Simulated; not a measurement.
**C₂H₅BCl₂: one molecule under many settings**

Aim: run C₂H₅BCl₂ under a spread of inputs, and see what each costs and gives.

The runs use an electronic-structure code, Gaussian basis; the settings change from run to run.

### Step 1. The relaxed structure

An earlier PBE0-D4 in a triple-zeta def2 set relaxation fixed the geometry.

SMILES `BC(C)(Cl)Cl`, 10 atoms, charge 0, spin multiplicity 1.

Atoms are counted from 1 here; the program's logs count them from 0.

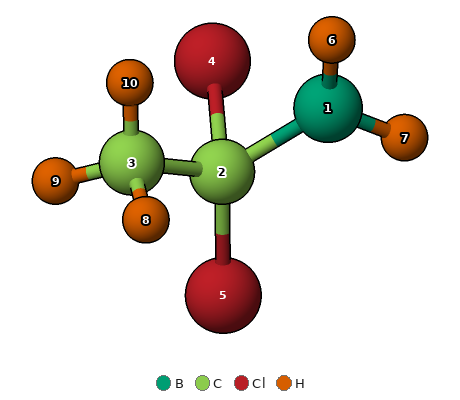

The geometry (boron teal, carbon green, chlorine red, hydrogen orange); atoms are numbered from 1 in the order of the file.

### Step 2. RPA/aug-cc-pVTZ

Options: charge +1, multiplicity 2.

Contents of in.yaml:

```yaml
crystal:
  periodic: [false, false, false]
  atoms:
    - {symbol: B, position_ang: [-0.821365, 1.200021, -0.126130]}
    - {symbol: C, position_ang: [-0.005664, -0.088396, -0.446254]}
    - {symbol: C, position_ang: [0.899139, -0.764998, 0.533419]}
    - {symbol: Cl, position_ang: [-1.789721, -0.673517, -0.170036]}
    - {symbol: Cl, position_ang: [0.472192, -0.398319, -2.099154]}
    - {symbol: H, position_ang: [-0.835187, 1.569151, 1.008868]}
    - {symbol: H, position_ang: [-1.252610, 1.855089, -1.020609]}
    - {symbol: H, position_ang: [1.886860, -0.304322, 0.447232]}
    - {symbol: H, position_ang: [0.998898, -1.831473, 0.327751]}
    - {symbol: H, position_ang: [0.530459, -0.614435, 1.547913]}
basis:
  gaussian: {orbitals: aug-cc-pVTZ}
total_charge: 1
magnetization: {spin_polarized: true, initial_magnetization: 1}
hamiltonian: {xc: {name: HSE06}}
correlation: {method: rpa}
```

The run is started by

```
$ dft run in.yaml --threads 4 --pin off --events-out ev --progress --plain --max-ram 10444MiB
```

The log of the run:

```text
Functional definition: HSE06
  name "HSE06"
  cite "Heyd, Scuseria & Ernzerhof, J. Chem. Phys. 118, 8207 (2003) doi:10.1063/1.1564060"
  cite "Krukau, Vydrov, Izmaylov & Scuseria, J. Chem. Phys. 125, 224106 (2006) doi:10.1063/1.2404663"
  cite "Heyd & Scuseria, J. Chem. Phys. 120, 7274 (2004) doi:10.1063/1.1668634"
  cite "Ernzerhof & Perdew, J. Chem. Phys. 109, 3313 (1998) doi:10.1063/1.476928"
  cite "Perdew, Burke & Ernzerhof, Phys. Rev. Lett. 77, 3865 (1996) doi:10.1103/PhysRevLett.77.3865"
  parent pbe
  parameter a = 0.25
  parameter omega = 0.11/bohr
  # The whole range is PBE's own exchange, as in plane waves. The composition of these papers is wPBEh.
  exchange = pbe_x - a*pbe_x_sr(omega) + a*exact_x_sr(omega)
  correlation = pbe_c
1993 factors; integrals over basis functions are off by at most 1.1e-3 eV
143 factors; integrals over basis functions are off by at most 1.0e-6 eV
mean field evaluation 1: about -27836.4412 eV, gradient 6.2e1 eV
mean field evaluation 2: about -27836.5320 eV, gradient 6.2e1 eV
mean field evaluation 4: about -27854.9038 eV, gradient 1.4e1 eV
mean field evaluation 8: about -27855.8704 eV, gradient 8.9e-1 eV
mean field evaluation 16: about -27855.8989 eV, gradient 1.1e-1 eV
mean field evaluation 32: about -27855.8991 eV, gradient 8.4e-6 eV
mean field evaluation 64: about -27836.1118 eV, gradient 6.2e1 eV
mean field -27855.89914186 eV, -1023.6854120567 hartree, gradient 8.4e-6 eV, S^2 0.755687; 7 other end points of the search recorded, 0 dependent functions left out
13 core orbitals not correlated: weight in the atoms' cores, before any rotation towards them, 1.000 or more for the frozen orbitals, at most 0.000 for the correlated occupied ones
reference -27808.97826626 eV, -1021.9611016825 hartree; 15, 14 occupied and 325, 326 virtual orbitals, 1993 factors
Total energy: -27844.86293785 eV, -1023.2798390399 hartree
```

Wall time 58 s (4 threads of Arm Neoverse V1, shared host); peak memory 2.5 GiB.

⟨S²⟩ 0.756.

### Step 3. PBE-QIDH/def2-mTZVPP

This run has atoms shaken by 0.15 Å.

Contents of in.yaml:

```yaml
crystal:
  periodic: [false, false, false]
  atoms:
    - {symbol: B, position_ang: [-0.864223, 1.264016, -0.130238]}
    - {symbol: C, position_ang: [-0.054323, -0.166925, -0.466689]}
    - {symbol: C, position_ang: [0.907809, -0.700954, 0.598581]}
    - {symbol: Cl, position_ang: [-1.846856, -0.864164, -0.129450]}
    - {symbol: Cl, position_ang: [0.167291, -0.553825, -1.925121]}
    - {symbol: H, position_ang: [-0.479342, 1.482942, 0.988272]}
    - {symbol: H, position_ang: [-1.176230, 2.177569, -0.898078]}
    - {symbol: H, position_ang: [1.988896, -0.101538, 0.182427]}
    - {symbol: H, position_ang: [0.848887, -1.607363, 0.429593]}
    - {symbol: H, position_ang: [0.561229, -0.557808, 1.370138]}
basis:
  gaussian: {orbitals: def2-mTZVPP}
hamiltonian: {xc: {name: PBE-QIDH}}
output: {forces: true}
```

The command is unchanged.

The log of the run (excerpt; [...] marks lines left out):

```text
Functional definition: PBE-QIDH
  name "PBE-QIDH"
  cite "Brémond, Sancho-García, Pérez-Jiménez & Adamo, J. Chem. Phys. 141, 031101 (2014) doi:10.1063/1.4890314"
  cite "Perdew, Burke & Ernzerhof, Phys. Rev. Lett. 77, 3865 (1996) doi:10.1103/PhysRevLett.77.3865"
[...]
1246 factors; integrals over basis functions are off by at most 1.2e-3 eV
[...]
mean field -27848.16927073 eV, -1023.4013445324 hartree, gradient 7.0e-6 eV, S^2 0.000000; 0 other end points of the search recorded, 0 dependent functions left out
13 core orbitals not correlated: weight in the atoms' cores, before any rotation towards them, 1.000 or more for the frozen orbitals, at most 0.000 for the correlated occupied ones
reference -27848.16928324 eV, -1023.4013449920 hartree; 15, 15 occupied and 108, 108 virtual orbitals, 1246 factors
second order -21.81682577 eV of doubles, -0.00000000 eV of singles
[...]
Atom 0 at    -0.864223     1.264016    -0.130238 Å, force     2.625493    -1.060762     0.125870 eV/Å
Atom 1 at    -0.054323    -0.166925    -0.466689 Å, force    -3.197370     4.311870     7.493133 eV/Å
Atom 2 at     0.907809    -0.700954     0.598581 Å, force     7.566748     7.349876   -15.742792 eV/Å
Atom 3 at    -1.846856    -0.864164    -0.129450 Å, force    -0.424386     0.536713     1.101723 eV/Å
Atom 4 at     0.167291    -0.553825    -1.925121 Å, force     2.553168    -2.229143    -8.631616 eV/Å
Atom 5 at    -0.479342     1.482942     0.988272 Å, force    -1.117736     0.311822     0.028061 eV/Å
Atom 6 at    -1.176230     2.177569    -0.898078 Å, force    -0.256259    -1.379561     0.432087 eV/Å
Atom 7 at     1.988896    -0.101538     0.182427 Å, force    -3.234514    -2.274646     2.129097 eV/Å
Atom 8 at     0.848887    -1.607363     0.429593 Å, force     0.934940    -9.262959    -1.633749 eV/Å
Atom 9 at     0.561229    -0.557808     1.370138 Å, force    -5.450084     3.696789    14.698186 eV/Å
Dipole moment:     0.348141    -0.025016     0.064168 e Å
```

Wall time 6 s (4 threads of Arm Neoverse V1, shared host); peak memory 0.49 GiB.

Largest force 18.950 eV/Å, dipole 1.70 D.

### Step 4. BHLYP/def2-TZVPP

Options: charge +1, multiplicity 2, coordinates scaled by 0.96.

Contents of in.yaml:

```yaml
crystal:
  periodic: [false, false, false]
  atoms:
    - {symbol: B, position_ang: [-0.788511, 1.152021, -0.121085]}
    - {symbol: C, position_ang: [-0.005438, -0.084860, -0.428404]}
    - {symbol: C, position_ang: [0.863173, -0.734398, 0.512082]}
    - {symbol: Cl, position_ang: [-1.718132, -0.646576, -0.163235]}
    - {symbol: Cl, position_ang: [0.453305, -0.382386, -2.015188]}
    - {symbol: H, position_ang: [-0.801779, 1.506385, 0.968514]}
    - {symbol: H, position_ang: [-1.202506, 1.780885, -0.979785]}
    - {symbol: H, position_ang: [1.811385, -0.292149, 0.429342]}
    - {symbol: H, position_ang: [0.958942, -1.758214, 0.314641]}
    - {symbol: H, position_ang: [0.509241, -0.589858, 1.485997]}
basis:
  gaussian: {orbitals: def2-TZVPP}
total_charge: 1
magnetization: {spin_polarized: true, initial_magnetization: 1}
hamiltonian: {xc: {name: BHLYP}}
output: {forces: true}
```

Launched as before.

The log of the run (excerpt; [...] marks lines left out):

```text
Functional definition: BHLYP
  name "BHLYP"
  cite "Becke, J. Chem. Phys. 98, 1372 (1993) doi:10.1063/1.464304"
  cite "Becke, Phys. Rev. A 38, 3098 (1988) doi:10.1103/PhysRevA.38.3098"
  cite "Lee, Yang & Parr, Phys. Rev. B 37, 785 (1988) doi:10.1103/PhysRevB.37.785"
[...]
1634 factors; their error is unknown
[...]
mean field -27865.63081464 eV, -1024.0430444350 hartree, gradient 3.3e-5 eV, S^2 0.759806; 4 other end points of the search recorded, 0 dependent functions left out
[...]
reference -27865.63098889 eV, -1024.0430508387 hartree; 28, 27 occupied and 219, 220 virtual orbitals, 1634 factors
Total energy: -27865.63098889 eV, -1024.0430508387 hartree
Atom 0 at    -0.788511     1.152021    -0.121085 Å, force    -2.418835     3.120370    -0.235739 eV/Å
Atom 1 at    -0.005438    -0.084860    -0.428404 Å, force     1.101963    -4.178293    -1.221724 eV/Å
Atom 2 at     0.863173    -0.734398     0.512082 Å, force     0.839234     0.336985     0.914876 eV/Å
Atom 3 at    -1.718132    -0.646576    -0.163235 Å, force    -0.850112    -0.015838    -0.203575 eV/Å
Atom 4 at     0.453305    -0.382386    -2.015188 Å, force    -0.058774     0.798629    -0.679760 eV/Å
Atom 5 at    -0.801779     1.506385     0.968514 Å, force     0.620543     0.144136     0.938432 eV/Å
Atom 6 at    -1.202506     1.780885    -0.979785 Å, force    -0.293255     0.503718    -0.580960 eV/Å
Atom 7 at     1.811385    -0.292149     0.429342 Å, force     1.346894     0.474807     0.051561 eV/Å
Atom 8 at     0.958942    -1.758214     0.314641 Å, force     0.070930    -1.326157    -0.261186 eV/Å
Atom 9 at     0.509241    -0.589858     1.485997 Å, force    -0.358588     0.141641     1.278075 eV/Å
Dipole moment:     0.295112    -0.039030     0.053266 e Å
```

It took 16 s on 4 threads of Arm Neoverse V1, shared host; peak memory 0.98 GiB.

Largest force 4.491 eV/Å, ⟨S²⟩ 0.760.

### Step 5. LC-wPBE/def2-TZVP

Contents of in.yaml:

```yaml
crystal:
  periodic: [false, false, false]
  atoms:
    - {symbol: B, position_ang: [-0.821365, 1.200021, -0.126130]}
    - {symbol: C, position_ang: [-0.005664, -0.088396, -0.446254]}
    - {symbol: C, position_ang: [0.899139, -0.764998, 0.533419]}
    - {symbol: Cl, position_ang: [-1.789721, -0.673517, -0.170036]}
    - {symbol: Cl, position_ang: [0.472192, -0.398319, -2.099154]}
    - {symbol: H, position_ang: [-0.835187, 1.569151, 1.008868]}
    - {symbol: H, position_ang: [-1.252610, 1.855089, -1.020609]}
    - {symbol: H, position_ang: [1.886860, -0.304322, 0.447232]}
    - {symbol: H, position_ang: [0.998898, -1.831473, 0.327751]}
    - {symbol: H, position_ang: [0.530459, -0.614435, 1.547913]}
basis:
  gaussian: {orbitals: def2-TZVP}
hamiltonian: {xc: {name: LC-wPBE}}
output: {forces: true}
```

Same command.

The log of the run (excerpt; [...] marks lines left out):

```text
Functional definition: LC-wPBE
  name "LC-wPBE"
  cite "Vydrov & Scuseria, J. Chem. Phys. 125, 234109 (2006) doi:10.1063/1.2409292"
  cite "Heyd & Scuseria, J. Chem. Phys. 120, 7274 (2004) doi:10.1063/1.1668634"
  cite "Ernzerhof & Perdew, J. Chem. Phys. 109, 3313 (1998) doi:10.1063/1.476928"
  cite "Perdew, Burke & Ernzerhof, Phys. Rev. Lett. 77, 3865 (1996) doi:10.1103/PhysRevLett.77.3865"
  parent pbe
[...]
1261 factors; their error is unknown
382 factors; integrals over basis functions are off by at most 2.5e-5 eV
[...]
mean field -27869.65315767 eV, -1024.1908628148 hartree, gradient 4.2e-5 eV, S^2 0.000000; 0 other end points of the search recorded, 0 dependent functions left out
[...]
reference -27869.65315767 eV, -1024.1908628151 hartree; 28, 28 occupied and 169, 169 virtual orbitals, 1261 factors
Total energy: -27869.65315767 eV, -1024.1908628151 hartree
Atom 0 at    -0.821365     1.200021    -0.126130 Å, force     0.016921    -0.030488     0.033382 eV/Å
Atom 1 at    -0.005664    -0.088396    -0.446254 Å, force    -0.366345    -0.188891    -0.190224 eV/Å
Atom 2 at     0.899139    -0.764998     0.533419 Å, force     0.069861     0.027282     0.054573 eV/Å
Atom 3 at    -1.789721    -0.673517    -0.170036 Å, force     0.446312     0.161301    -0.088789 eV/Å
Atom 4 at     0.472192    -0.398319    -2.099154 Å, force    -0.100380     0.047575     0.249802 eV/Å
Atom 5 at    -0.835187     1.569151     1.008868 Å, force    -0.007988    -0.008606    -0.041069 eV/Å
Atom 6 at    -1.252610     1.855089    -1.020609 Å, force     0.013941    -0.021042     0.020436 eV/Å
Atom 7 at     1.886860    -0.304322     0.447232 Å, force    -0.062599    -0.029198     0.009760 eV/Å
Atom 8 at     0.998898    -1.831473     0.327751 Å, force    -0.025813     0.049555    -0.003653 eV/Å
Atom 9 at     0.530459    -0.614435     1.547913 Å, force     0.016091    -0.007488    -0.044219 eV/Å
Dipole moment:     0.237115    -0.172361     0.239493 e Å
```

Run time: 2.7 s. Hardware: 4 threads of Arm Neoverse V1, shared host; peak memory 0.34 GiB.

Largest force 0.483 eV/Å, dipole 1.82 D.

### Step 6. wB97X/6-31G*

This run has charge -1, multiplicity 2.

Changes to in.yaml since step 5:

```diff
@@ -14,4 +14,6 @@
 basis:
-  gaussian: {orbitals: def2-TZVP}
-hamiltonian: {xc: {name: LC-wPBE}}
+  gaussian: {orbitals: "6-31G*"}
+total_charge: -1
+magnetization: {spin_polarized: true, initial_magnetization: 1}
+hamiltonian: {xc: {name: wB97X}}
 output: {forces: true}
```

Launched as before.

The log of the run (excerpt; [...] marks lines left out):

```text
Functional definition: wB97X
  name "wB97X"
  cite "Chai & Head-Gordon, J. Chem. Phys. 128, 084106 (2008) doi:10.1063/1.2834918"
  cite "Becke, J. Chem. Phys. 107, 8554 (1997) doi:10.1063/1.475007"
[...]
  # The coefficients of nought are those of the uniform gas.
[...]
      + exact_x_lr(omega)
[...]
      + integral(e_c_pw_opposite_spin*poly(b97_u_opposite, 1, cos1, cos2, cos3, cos4))
921 factors; integrals over basis functions are off by at most 7.4e-4 eV
244 factors; integrals over basis functions are off by at most 3.5e-6 eV
[...]
mean field -27873.66318849 eV, -1024.3382287295 hartree, gradient 7.2e-5 eV, S^2 0.754881; 2 other end points of the search recorded, 0 dependent functions left out
[...]
reference -27873.66316549 eV, -1024.3382278841 hartree; 29, 28 occupied and 64, 65 virtual orbitals, 921 factors
Total energy: -27873.66316549 eV, -1024.3382278841 hartree
Atom 0 at    -0.821365     1.200021    -0.126130 Å, force     0.542073    -1.384727    -0.353326 eV/Å
Atom 1 at    -0.005664    -0.088396    -0.446254 Å, force     5.452418     2.947729    -0.036986 eV/Å
Atom 2 at     0.899139    -0.764998     0.533419 Å, force     0.323213     0.601060    -0.467824 eV/Å
Atom 3 at    -1.789721    -0.673517    -0.170036 Å, force    -7.150677    -2.146980     1.414272 eV/Å
Atom 4 at     0.472192    -0.398319    -2.099154 Å, force     0.729565    -0.083490    -1.236410 eV/Å
Atom 5 at    -0.835187     1.569151     1.008868 Å, force    -0.104211     0.310103     0.343427 eV/Å
Atom 6 at    -1.252610     1.855089    -1.020609 Å, force    -0.131174     0.360043    -0.183052 eV/Å
Atom 7 at     1.886860    -0.304322     0.447232 Å, force     0.465361    -0.170817     0.326176 eV/Å
Atom 8 at     0.998898    -1.831473     0.327751 Å, force    -0.024244    -0.419846     0.022033 eV/Å
Atom 9 at     0.530459    -0.614435     1.547913 Å, force    -0.102325    -0.013074     0.171690 eV/Å
Dipole moment:     0.516361    -0.183243     0.057111 e Å
```

Wall time 7.5 s (4 threads of Arm Neoverse V1, shared host); peak memory 0.4 GiB.

Largest force 7.599 eV/Å, ⟨S²⟩ 0.755.

[end of part 1 of 2]
